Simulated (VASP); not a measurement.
# MoS₂: electron bands, by element

A single layer of MoS₂ with a hexagonal cell, 3.1 Å from its lowest to its highest nuclei; a = 3.184 Å in the plane. An r²SCAN calculation by VASP (a plane-wave cutoff of 300 eV and 9 × 9 × 1 k-points). The size of the dots shows how much of each state lies on each element, as shares of the weight projected on atoms.

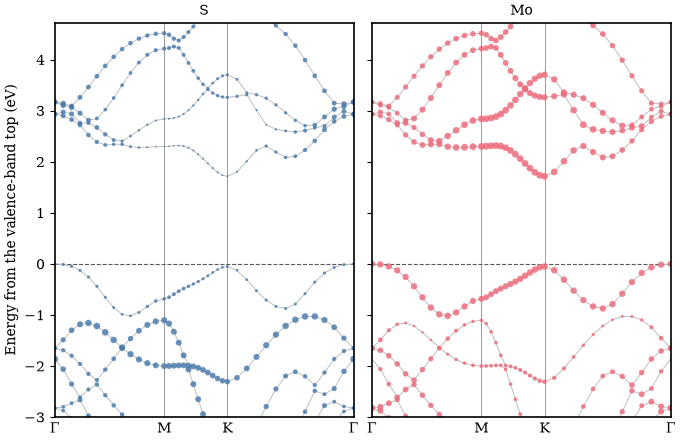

At the valence-band top, at Γ, 81 % of the weight lies on Mo and 19 % on S. At the conduction-band bottom, at K, 93 % of the weight lies on Mo and 7 % on S. Along this path the valence-band top lies at Γ and the conduction-band bottom at K. That makes an indirect gap of 1.71 eV. Vertical transitions start at 1.77 eV, at K. Spin–orbit coupling isn't included.

Run time: 2 min on 2 MPI ranks of AMD EPYC 7R43 (Zen 3), shared host (VASP, SCF, bands and DOS, r2SCAN, MoS2, 3 atoms, k-mesh 9×9×1, cutoff 300 eV).
